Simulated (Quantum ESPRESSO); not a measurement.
# TiC (Fm-3m): what a setting does to the phonons, part 3 of 3

Wanted: convergence of the phonon frequencies of TiC (Fm-3m).

Quantum ESPRESSO 7.5; DFT LDA, scalar-relativistic, plane waves, PseudoDojo norm-conserving pseudopotentials.

So far. Step 5 (Zone-centre response): The acoustic modes at Γ come out as far as 1.5 cm⁻¹ from zero, where they should vanish, a small numerical error. Step 6 (Zone-centre analysis): The rule moves no optical mode by more than 0.1 cm⁻¹. The relaxed cell has a = 4.263 Å (conventional setting).

The database entry behind the starting cell differs from later determinations by our own check (0.1 to 0.3 % short, probably kX units), so it need not match the best structure at ambient conditions.

### 18. Zone-centre response, k mesh 14×14×14

It starts from a fresh copy of the ground state of step 17.

ph.in reads:

```
phonons
&INPUTPH
  prefix       = 'x'
  outdir       = './tmp'
  fildyn       = 's.dyn'
  tr2_ph       = 1.0d-18
  alpha_mix(1) = 0.4
  nmix_ph      = 8
/
0.000000000000 0.000000000000 0.000000000000
```

Started as:

```sh
$ OMP_NUM_THREADS=1 mpirun -n 8 ph.x -nk 8 -in ph.in > ph.out
```

What it wrote:

```text
[banners, grids, parts of the stress and lines that vanish by symmetry left out]
[banner, memory and clock lines left out]
Program PHONON v.7.5

[...]
Exchange-correlation= PW
                           (   1   4   0   0   0   0   0)
[...]
kinetic-energy cut-off    =      92.0000  Ry
     charge density cut-off    =     368.0000  Ry
     convergence threshold     =      1.0E-18
[...]
Exchange-correlation= PW
                           (   1   4   0   0   0   0   0)
[...]
q = (   0.0000000   0.0000000   0.0000000 )
     49 Sym.Ops. (with q -> -q+G )
     G cutoff =  604.9205  (  15593 G-vectors)     FFT grid: ( 36, 36, 36)
     number of k points=   104  Marzari-Vanderbilt smearing, width (Ry)=  0.0200
[...]
Mode symmetry, O_h (m-3m)  point group:
[...]
Representation #   1 modes #   1   2   3
[...]
End of self-consistent calculation
     Convergence has been achieved
     Representation #   2 modes #   4   5   6
[...]
End of self-consistent calculation
     Convergence has been achieved
[...]
q = (    0.000000000   0.000000000   0.000000000 )
[...]
freq (    1) =       0.054967 [THz] =       1.833504 [cm-1]
     freq (    2) =       0.054967 [THz] =       1.833504 [cm-1]
     freq (    3) =       0.054967 [THz] =       1.833504 [cm-1]
     freq (    4) =      16.644188 [THz] =     555.190365 [cm-1]
     freq (    5) =      16.644188 [THz] =     555.190365 [cm-1]
     freq (    6) =      16.644188 [THz] =     555.190365 [cm-1]
[...]
Mode symmetry, O_h (m-3m)  point group:
     freq (   1-   3) =          1.8  [cm-1]   --> T_1u G_15  G_4- I
     freq (   4-   6) =        555.2  [cm-1]   --> T_1u G_15  G_4- I
```

It took 84 s on 8 MPI ranks of Arm Neoverse V1, shared host.

### 19. Zone-centre response, k mesh 16×16×16

It starts from a fresh copy of the ground state of step 4.

ph.in is that of step 18.

What it wrote:

```text
[banners, grids, parts of the stress and lines that vanish by symmetry left out]
[banner, memory and clock lines left out]
Program PHONON v.7.5

[...]
Exchange-correlation= PW
                           (   1   4   0   0   0   0   0)
[...]
kinetic-energy cut-off    =      92.0000  Ry
     charge density cut-off    =     368.0000  Ry
     convergence threshold     =      1.0E-18
[...]
Exchange-correlation= PW
                           (   1   4   0   0   0   0   0)
[...]
q = (   0.0000000   0.0000000   0.0000000 )
     49 Sym.Ops. (with q -> -q+G )
     G cutoff =  604.9205  (  15593 G-vectors)     FFT grid: ( 36, 36, 36)
     number of k points=   145  Marzari-Vanderbilt smearing, width (Ry)=  0.0200
[...]
Mode symmetry, O_h (m-3m)  point group:
[...]
Representation #   1 modes #   1   2   3
[...]
End of self-consistent calculation
     Convergence has been achieved
     Representation #   2 modes #   4   5   6
[...]
End of self-consistent calculation
     Convergence has been achieved
[...]
q = (    0.000000000   0.000000000   0.000000000 )
[...]
freq (    1) =       0.044674 [THz] =       1.490154 [cm-1]
     freq (    2) =       0.044674 [THz] =       1.490154 [cm-1]
     freq (    3) =       0.044674 [THz] =       1.490154 [cm-1]
     freq (    4) =      16.553434 [THz] =     552.163112 [cm-1]
     freq (    5) =      16.553434 [THz] =     552.163112 [cm-1]
     freq (    6) =      16.553434 [THz] =     552.163112 [cm-1]
[...]
Mode symmetry, O_h (m-3m)  point group:
     freq (   1-   3) =          1.5  [cm-1]   --> T_1u G_15  G_4- I
     freq (   4-   6) =        552.2  [cm-1]   --> T_1u G_15  G_4- I
```

Run time: 1.9 min. Hardware: 8 MPI ranks; 16 min of CPU time.

The highest optical mode lies at 552.2 cm⁻¹, -3.0 from the run before.

### 20. The series together: k divisions

No sum rule. Series, by row:

```csv
k divisions (longest),mode 1 (cm⁻¹),mode 2 (cm⁻¹),mode 3 (cm⁻¹),mode 4 (cm⁻¹),mode 5 (cm⁻¹),mode 6 (cm⁻¹),pressure (GPa),CPU time (s)
4,2.12,2.12,2.12,490.4,490.4,490.4,-1.09,91.4
6,2.31,2.31,2.31,493.4,493.4,493.4,0.05,148.2
8,2.13,2.13,2.13,564.5,564.5,564.5,0,254.3
10,1.03,1.03,1.03,550,550,550,0.02,371.1
12,-0.68,-0.68,-0.68,552.7,552.7,552.7,-0.01,537.3
14,1.83,1.83,1.83,555.2,555.2,555.2,0,757.1
16,1.49,1.49,1.49,552.2,552.2,552.2,0.01,1066
```

Shifts of the modes along the series. Table of frequency less that of the tightest run, optical mode 1 by k divisions:

```csv
k divisions,"frequency less that of the tightest run, optical mode 1 (cm⁻¹)"
4.00,-61.7
6.00,-58.7
8.00,12.4
10.00,-2.13
12.00,0.58
14.00,3.03
16.00,0
```

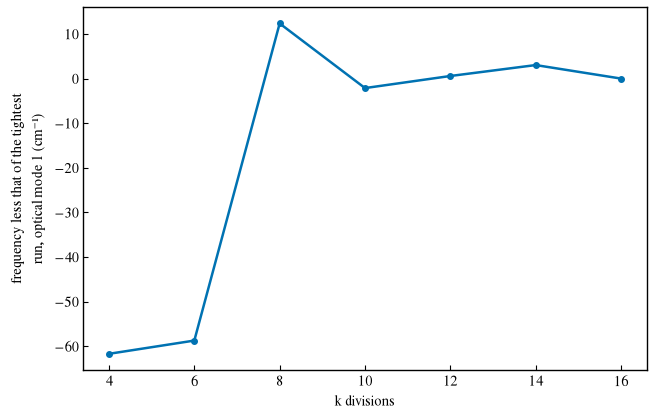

Frequency less that of the tightest run, optical mode 1 against k divisions.

The loosest runs are far off; in its optical modes the run next to the reference lies 3.03 cm⁻¹ from it.

### 21. Summary of results

```yaml
space_group_after_relaxation: Fm-3m
volume_per_atom: 9.68 Å³
highest_optical_zone_centre_mode_no_lo_to_term: 552.2 cm⁻¹
imaginary_optical_modes_at_the_zone_centre_no_q_mesh_in_this_session: none
shift_between_the_two_tightest_values_of_k_divisions: 3.0 cm⁻¹
```

In words: The step to the tightest k divisions still moves a mode by 3.0 cm⁻¹, so that series is not converged. Over the series in k divisions the highest listed mode runs from 490.4 to 564.5 cm⁻¹ and the CPU time spans a factor of 12. At the LDA level the optical modes of TiC (Fm-3m) at the zone centre lie at 552 cm⁻¹. These are harmonic frequencies at zero temperature: anharmonic shifts and linewidths and thermal expansion are left out. In a metal the frequencies hang on the k mesh and the smearing, most of all near Kohn anomalies.

[Host names and launcher messages were left out of these logs when they were recorded.]

[Logs are printed without paths, hosts, clocks, repeated set-up lines and the standing remarks that a program may print on its own settings, such as how far it seeks lower states.]

[Hosts, paths, dates, database ids (printed as entryN), source tags and the programs' standing remarks are cut or masked in the printed files.]
